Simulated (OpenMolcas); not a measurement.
Multiconfigurational calculation, with input and output: P²⁺

- system: P²⁺.
- method: state-averaged MS-RASPT2, IPEA shift 0.5, imaginary shift 0.1 hartree, closed shells 2s 2p correlated, active space 3 electrons in the shells 3s 3p 3d; RAS3 3d with at most 2 electrons, basis ANO-RCC, DKH2 scalar Hamiltonian, spin-orbit coupling by RASSI with atomic mean-field integrals (OpenMolcas)

**Input**
```
&GATEWAY
Coord
1

P 0.0 0.0 0.0
Basis=ANO-RCC
Group=XYZ
NoMove
AngMom=0.0 0.0 0.0
AMFI
&SEWARD
&RASSCF
FileOrb=start.orb
Symmetry=2
Spin=4
nActEl=3 0 0
Inactive=2 3
Ras2=1 3
CIRoot=1 1 1
SDav=1
CIMx=300
Iter=120 100
PrWF=0.3
OrbListing=Nothing
MaxOrb=0
Atom
>>> COPY $Project.JobIph JOBPRE
&RASSCF
FileOrb=start.orb
Symmetry=2
Spin=4
nActEl=3 0 2
Inactive=2 3
Ras2=1 3
Ras3=5 0
CIRoot=1 1 1
SDav=46
CIMx=300
Iter=120 100
PrWF=0.3
OrbListing=Nothing
MaxOrb=0
Thrs=2.0e-7 1.0e-1 5.0e-4
Atom
>>> COPY $Project.JobIph JOB001
&RASSCF
FileOrb=start.orb
Symmetry=2
Spin=2
nActEl=3 0 2
Inactive=2 3
Ras2=1 3
Ras3=5 0
CIRoot=11 11 1
SDav=116
CIMx=300
Iter=120 100
PrWF=0.3
OrbListing=Nothing
MaxOrb=0
Thrs=2.0e-7 1.0e-1 5.0e-4
Atom
>>> COPY $Project.JobIph JOB002
&RASSCF
FileOrb=start.orb
Symmetry=1
Spin=4
nActEl=3 0 2
Inactive=2 3
Ras2=1 3
Ras3=5 0
CIRoot=3 3 1
SDav=28
CIMx=300
Iter=120 100
PrWF=0.3
OrbListing=Nothing
MaxOrb=0
Thrs=2.0e-7 1.0e-1 5.0e-4
Atom
>>> COPY $Project.JobIph JOB003
&RASSCF
FileOrb=start.orb
Symmetry=1
Spin=2
nActEl=3 0 2
Inactive=2 3
Ras2=1 3
Ras3=5 0
CIRoot=9 9 1
SDav=84
CIMx=300
Iter=120 100
PrWF=0.3
OrbListing=Nothing
MaxOrb=0
Thrs=2.0e-7 1.0e-1 5.0e-4
Atom
>>> COPY $Project.JobIph JOB004
&RASSI
NrOfJobIphs=4 1 11 3 9
1
1 2 3 4 5 6 7 8 9 10 11
1 2 3
1 2 3 4 5 6 7 8 9
IphNames
JOB001
JOB002
JOB003
JOB004
EJob
SpinOrbit
DIPRint=1.0
SOCoupling=1000.0
Subsets=2
MEES
Property=10
'ANGMOM' 1 'ANGMOM' 2 'ANGMOM' 3 'MLTPL  1' 1 'MLTPL  1' 2 'MLTPL  1' 3
'AMFI' 1 'AMFI' 2 'AMFI' 3 'MLTPL  2' 6
SOProperty=3
'ANGMOM' 1 'ANGMOM' 2 'ANGMOM' 3
>>> COPY JOB001 $Project.JobIph
&CASPT2
Multistate=1 1
Frozen=1 0
IPEA=0.5
Imaginary=0.1
MaxIter=60
WThr=0.0 0.3 0.05
PrWF=0.5
NoMix
>>> COPY JOB002 $Project.JobIph
&CASPT2
Multistate=11 1 2 3 4 5 6 7 8 9 10 11
Frozen=1 0
IPEA=0.5
Imaginary=0.1
MaxIter=60
WThr=0.0 0.3 0.05
PrWF=0.5
NoMix
>>> COPY JOB003 $Project.JobIph
&CASPT2
Multistate=3 1 2 3
Frozen=1 0
IPEA=0.5
Imaginary=0.1
MaxIter=60
WThr=0.0 0.3 0.05
PrWF=0.5
NoMix
>>> COPY JOB004 $Project.JobIph
&CASPT2
Multistate=9 1 2 3 4 5 6 7 8 9
Frozen=1 0
IPEA=0.5
Imaginary=0.1
MaxIter=60
WThr=0.0 0.3 0.05
PrWF=0.5
NoMix
```

The file start.orb holds starting orbitals from an earlier step. A driver script formed the levels outside the program, from RASSI's spin-orbit matrix and the CASPT2 energies (for multi-state variants, the effective Hamiltonian), averaged over the components of each term or state. The log and the time are those of the CASPT2 step.

Hardware: 1 thread of AMD EPYC (Zen 5), 128 GiB of memory available, shared host.

Launched with:
```bash
OMP_NUM_THREADS=1 MOLCAS_MEM=2252 MOLCAS_PROJECT=a pymolcas a.inp > a.log  # once for each step of the input, in one work folder
```

**Output (extracts)**
```
--- CASPT2 ---
Orbital specifications:
      -----------------------

      Symmetry species                           1   2
                                                ag  au
      Frozen orbitals                            1   0
      Inactive orbitals                          1   3
      Active orbitals                            6   3
      Secondary orbitals                        43  43
      Deleted orbitals                           0   0
      Number of basis functions                 51  49
Type of calculation                        SS-CASPT2
      Fock operator                              state-specific
      IPEA shift                                 0.50
      Real shift                                 0.00
      Imaginary shift                            0.10
      The input orbitals will be transformed to quasi-canonical
Reference energy:        -339.8034191445
      E2 (Non-variational):      -0.1646814812
      Shift correction:          -0.0000109428
      E2 (Variational):          -0.1646924241
      Total energy:            -339.9681115685
      Residual norm:              0.0000001250
      Reference weight:           0.99043
      Contributions to the CASPT2 correlation energy
      Active & Virtual Only:         -0.0045195849
      One Inactive Excited:          -0.0282369410
      Two Inactive Excited:          -0.1319249553
::    CASPT2 Root  1     Total energy:   -339.96811157
--- CASPT2 ---
Orbital specifications:
      -----------------------

      Symmetry species                           1   2
                                                ag  au
      Frozen orbitals                            1   0
      Inactive orbitals                          1   3
      Active orbitals                            6   3
      Secondary orbitals                        43  43
      Deleted orbitals                           0   0
      Number of basis functions                 51  49
Type of calculation                        MS-CASPT2
      Fock operator                              state-specific
      IPEA shift                                 0.50
      Real shift                                 0.00
      Imaginary shift                            0.10
      The input orbitals will be transformed to quasi-canonical
Reference energy:        -340.5198550424
      E2 (Non-variational):      -0.1747571533
      Shift correction:          -0.0000259052
      E2 (Variational):          -0.1747830586
      Total energy:            -340.6946381010
      Residual norm:              0.0000001005
      Reference weight:           0.98741
      Contributions to the CASPT2 correlation energy
      Active & Virtual Only:         -0.0131350124
      One Inactive Excited:          -0.0287247758
      Two Inactive Excited:          -0.1328973652
Reference energy:        -340.5198550424
      E2 (Non-variational):      -0.1747386576
      Shift correction:          -0.0000257876
      E2 (Variational):          -0.1747644451
      Total energy:            -340.6946194875
      Residual norm:              0.0000000992
      Reference weight:           0.98742
      Contributions to the CASPT2 correlation energy
      Active & Virtual Only:         -0.0131165099
      One Inactive Excited:          -0.0287247825
      Two Inactive Excited:          -0.1328973652
::    CASPT2 Root  1     Total energy:   -340.69463810
::    CASPT2 Root  2     Total energy:   -340.69461949
::    CASPT2 Root  3     Total energy:   -340.69465709
::    CASPT2 Root  4     Total energy:   -340.02488871
::    CASPT2 Root  5     Total energy:   -340.02486653
::    CASPT2 Root  6     Total energy:   -340.02488270
::    CASPT2 Root  7     Total energy:   -340.02484687
::    CASPT2 Root  8     Total energy:   -340.02486585
::    CASPT2 Root  9     Total energy:   -339.92000011
::    CASPT2 Root 10     Total energy:   -339.91999936
::    CASPT2 Root 11     Total energy:   -339.91999436
::    MS-CASPT2 Root  1     Total energy:   -340.69493298
::    MS-CASPT2 Root  2     Total energy:   -340.69491386
::    MS-CASPT2 Root  3     Total energy:   -340.69489505
::    MS-CASPT2 Root  4     Total energy:   -340.02491530
::    MS-CASPT2 Root  5     Total energy:   -340.02489217
::    MS-CASPT2 Root  6     Total energy:   -340.02486126
::    MS-CASPT2 Root  7     Total energy:   -340.02485014
::    MS-CASPT2 Root  8     Total energy:   -340.02483178
::    MS-CASPT2 Root  9     Total energy:   -339.91972437
::    MS-CASPT2 Root 10     Total energy:   -339.91972374
::    MS-CASPT2 Root 11     Total energy:   -339.91971851
--- CASPT2 ---
Orbital specifications:
      -----------------------

      Symmetry species                           1   2
                                                ag  au
      Frozen orbitals                            1   0
      Inactive orbitals                          1   3
      Active orbitals                            6   3
      Secondary orbitals                        43  43
      Deleted orbitals                           0   0
      Number of basis functions                 51  49
Type of calculation                        MS-CASPT2
      Fock operator                              state-specific
      IPEA shift                                 0.50
      Real shift                                 0.00
      Imaginary shift                            0.10
      The input orbitals will be transformed to quasi-canonical
Reference energy:        -340.2758091338
      E2 (Non-variational):      -0.1608899755
      Shift correction:          -0.0000096930
      E2 (Variational):          -0.1608996684
      Total energy:            -340.4367088022
      Residual norm:              0.0000001208
      Reference weight:           0.99097
      Contributions to the CASPT2 correlation energy
      Active & Virtual Only:         -0.0042329065
      One Inactive Excited:          -0.0243649622
      Two Inactive Excited:          -0.1322921068
Reference energy:        -340.2758091338
      E2 (Non-variational):      -0.1608877249
      Shift correction:          -0.0000096917
      E2 (Variational):          -0.1608974166
      Total energy:            -340.4367065504
      Residual norm:              0.0000001208
      Reference weight:           0.99097
      Contributions to the CASPT2 correlation energy
      Active & Virtual Only:         -0.0042329025
      One Inactive Excited:          -0.0243627158
      Two Inactive Excited:          -0.1322921066
::    CASPT2 Root  1     Total energy:   -340.43670880
::    CASPT2 Root  2     Total energy:   -340.43670655
::    CASPT2 Root  3     Total energy:   -340.43670639
::    MS-CASPT2 Root  1     Total energy:   -340.43670880
::    MS-CASPT2 Root  2     Total energy:   -340.43670655
::    MS-CASPT2 Root  3     Total energy:   -340.43670639
--- CASPT2 ---
Orbital specifications:
      -----------------------

      Symmetry species                           1   2
                                                ag  au
      Frozen orbitals                            1   0
      Inactive orbitals                          1   3
      Active orbitals                            6   3
      Secondary orbitals                        43  43
      Deleted orbitals                           0   0
      Number of basis functions                 51  49
Type of calculation                        MS-CASPT2
      Fock operator                              state-specific
      IPEA shift                                 0.50
      Real shift                                 0.00
      Imaginary shift                            0.10
      The input orbitals will be transformed to quasi-canonical
Reference energy:        -340.1816300270
      E2 (Non-variational):      -0.1733041951
      Shift correction:          -0.0001805957
      E2 (Variational):          -0.1734847907
      Total energy:            -340.3551148177
      Residual norm:              0.0000007047
      Reference weight:           0.98235
      Contributions to the CASPT2 correlation energy
      Active & Virtual Only:         -0.0147777905
      One Inactive Excited:          -0.0252332036
      Two Inactive Excited:          -0.1332932010
Reference energy:        -340.1816300270
      E2 (Non-variational):      -0.1733010803
      Shift correction:          -0.0001811986
      E2 (Variational):          -0.1734822788
      Total energy:            -340.3551123058
      Residual norm:              0.0000007034
      Reference weight:           0.98234
      Contributions to the CASPT2 correlation energy
      Active & Virtual Only:         -0.0147763467
      One Inactive Excited:          -0.0252315066
      Two Inactive Excited:          -0.1332932269
::    CASPT2 Root  1     Total energy:   -340.35511482
::    CASPT2 Root  2     Total energy:   -340.35511231
::    CASPT2 Root  3     Total energy:   -340.35510997
::    CASPT2 Root  4     Total energy:   -340.35511740
::    CASPT2 Root  5     Total energy:   -340.35511742
::    CASPT2 Root  6     Total energy:   -340.23818925
::    CASPT2 Root  7     Total energy:   -340.19613015
::    CASPT2 Root  8     Total energy:   -340.19612706
::    CASPT2 Root  9     Total energy:   -340.19612768
::    MS-CASPT2 Root  1     Total energy:   -340.35518409
::    MS-CASPT2 Root  2     Total energy:   -340.35515329
::    MS-CASPT2 Root  3     Total energy:   -340.35511550
::    MS-CASPT2 Root  4     Total energy:   -340.35509362
::    MS-CASPT2 Root  5     Total energy:   -340.35502581
::    MS-CASPT2 Root  6     Total energy:   -340.23818886
::    MS-CASPT2 Root  7     Total energy:   -340.19613015
::    MS-CASPT2 Root  8     Total energy:   -340.19612768
::    MS-CASPT2 Root  9     Total energy:   -340.19612706
```

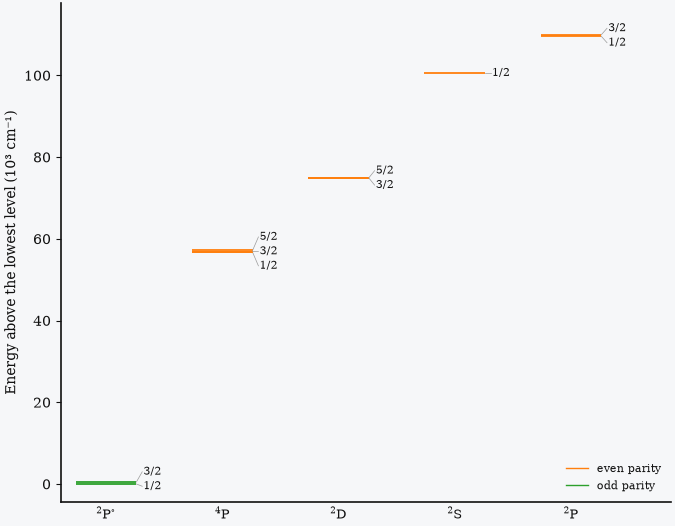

Fig. 1: Level diagram of P III (P²⁺). The lowest level is 3s² 3p ²P°₁/₂. The first excited level, 3s² 3p ²P°₃/₂, lies at 494 cm⁻¹. Among those computed, the lowest level of opposite parity, 3s 3p² ⁴P₁/₂, is at 56,700 cm⁻¹. The leading LS term holds 100 % of a level on average. The ground level has g = 0.666. Spin-orbit coupling puts the ground level 329 cm⁻¹ below the lowest spin-free term.

| Configuration | Level | E (cm⁻¹) | Landé g |
| --- | --- | --- | --- |
| 3s² 3p | ²P°₁/₂ | 0 | 0.666 |
| 3s² 3p | ²P°₃/₂ | 494 | 1.334 |
| 3s 3p² | ⁴P₁/₂ | 56,710 | 2.670 |
| 3s 3p² | ⁴P₃/₂ | 56,880 | 1.735 |
| 3s 3p² | ⁴P₅/₂ | 57,170 | 1.601 |
| 3s 3p² | ²D₃/₂ | 74,900 | 0.800 |
| 3s 3p² | ²D₅/₂ | 74,910 | 1.201 |
| 3s 3p² | ²S₁/₂ | 100,600 | 2.001 |
| 3s 3p² | ²P₁/₂ | 109,600 | 0.667 |
| 3s 3p² | ²P₃/₂ | 109,900 | 1.334 |

**Summary**

- outcome: converged
- lowest level: 3s² 3p ²P°₁/₂
- first excited level: 3s² 3p ²P°₃/₂, 494 cm⁻¹ (measured: 559)
- energy of the lowest spin-free term: −340.69491 hartree
- energy of the lowest spin-orbit level: −340.69641 hartree
- CASPT2 correlation energy: −0.1751 hartree
- largest spread among components of a term: 34.7 cm⁻¹
- lowest reference weight: 0.977
- wall time: 21 s

**Notes**

Limits: extra active shells serve correlation only, their own levels not computed; only configurations of the active space are included.
